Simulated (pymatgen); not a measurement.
# SiO₂: powder lines of still and of vibrating atoms

SiO₂ in the tetragonal space group I4₁22, a = 5.814 Å and c = 22.699 Å (computed by DFT). The lines were computed for Cu Kα radiation (1.5418 Å) by kinematic theory, once with the atoms at rest and then with B factors that average 0.95 Å², 1.90 Å² and 3.80 Å². Each pattern is scaled to its strongest line; the right panel compares each line with its height for atoms at rest, relative to the line at the lowest angle.

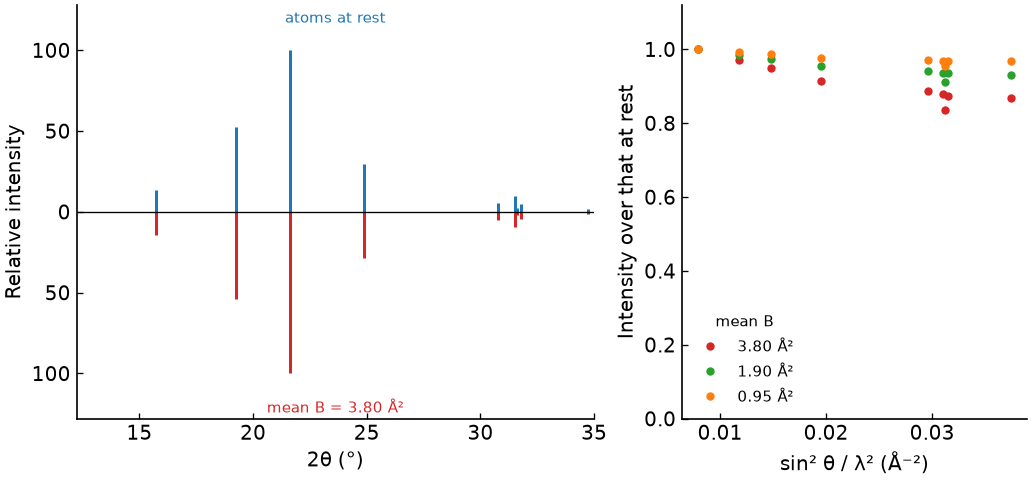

Thermal motion leaves every line where it is and weakens it by exp(−2B sin² θ/λ²), the more the higher the angle. (211) at 34.73°, the line at the highest angle that all runs share, keeps 87 % of its intensity when B averages 3.80 Å², measured against (101) at 15.73°. The formula with that mean B gives 80 %. The difference comes from the atoms' unlike B factors, which weigh differently in each line. This is not the usual form of SiO₂, which has the space group P3₁21.

What the underlying runs cost (pymatgen, X-ray powder pattern, SiO2): 4 runs, 2.7 to 2.8 s each, on 1 thread of Arm Neoverse N1, shared host.
